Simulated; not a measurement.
## Run report: C₃H₄N (charge +1), single-point calculation

- system: C₃H₄N, charge +1
- method: RKS r2SCAN-D4/def2-TZVPP

The geometry comes from this level: PBE0-D4/def2-TZVP.

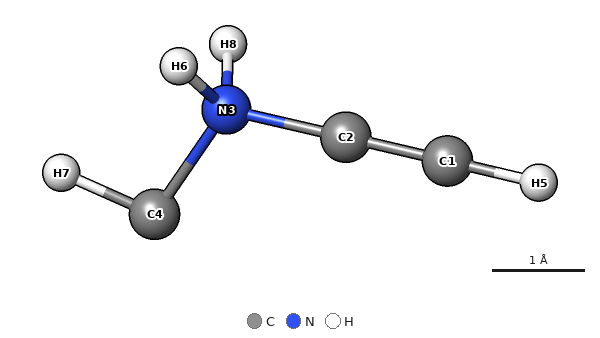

The input geometry (ball-and-stick view, seen at an oblique angle; atoms are numbered from 1 in the order of the input).

## Summary

- outcome: converged
- total energy: −4649.9486 eV
- mean-field energy: −4649.9244 eV
- dispersion energy: −0.0242 eV
- SCF solution under orbital rotations: stable
- hardware: 2 threads of Arm Neoverse V2, 23 GiB of memory available, shared host
- wall time: 2.5 s (CPU time 4.6 s)
- peak memory: 0.18 GiB

## Input file
```yaml
crystal:
  periodic: [false, false, false]
  atoms:
    - {symbol: C, position_ang: [-0.701704, 1.814618, -0.947303]}
    - {symbol: C, position_ang: [-0.222155, 0.983564, -0.242974]}
    - {symbol: N, position_ang: [0.355985, 0.011647, 0.573568]}
    - {symbol: C, position_ang: [0.139176, -1.412912, 0.148366]}
    - {symbol: H, position_ang: [-1.136805, 2.558843, -1.580910]}
    - {symbol: H, position_ang: [1.358667, 0.218890, 0.735311]}
    - {symbol: H, position_ang: [0.827592, -1.947072, 0.841025]}
    - {symbol: H, position_ang: [-0.060960, 0.054989, 1.528458]}
basis:
  gaussian: {orbitals: def2-TZVPP}
total_charge: 1
hamiltonian: {xc: r2scan, dispersion: d4}
```

Run as:
```bash
dft run in.yaml --threads 2 --pin off --events-out ev --progress --plain --max-ram 4352MiB
```

## Output
```
Functional definition: r2SCAN
  name "r2SCAN"
  cite "Furness, Kaplan, Ning, Perdew & Sun, J. Phys. Chem. Lett. 11, 8208 (2020) doi:10.1021/acs.jpclett.0c02405"
  cite "Furness, Kaplan, Ning, Perdew & Sun, J. Phys. Chem. Lett. 11, 9248 (2020) doi:10.1021/acs.jpclett.0c03077"
  parent r2scan
  parameter k0 = 0.174
  parameter k1 = 0.065
  parameter a1 = 4.9479
  exchange = r2scan_x(k0 = k0, k1 = k1, a1 = a1)
  correlation = r2scan_c
931 factors; their error is unknown
mean field evaluation 1: about -4638.2879 eV, gradient 7.4e1 eV
mean field evaluation 2: about -4594.9050 eV, gradient 1.2e2 eV
mean field evaluation 4: about -4649.1437 eV, gradient 1.7e1 eV
mean field evaluation 8: about -4649.9358 eV, gradient 1.5e0 eV
mean field evaluation 16: about -4649.9244 eV, gradient 1.3e-3 eV
mean field -4649.92441945 eV, -170.8815705826 hartree, gradient 1.6e-5 eV, S^2 0.000000; 0 other end points of the search recorded, 0 dependent functions left out
reference -4649.92442999 eV, -170.8815709702 hartree; 14, 14 occupied and 166, 166 virtual orbitals, 931 factors
Total energy: -4649.94863163 eV, -170.8824603640 hartree
```
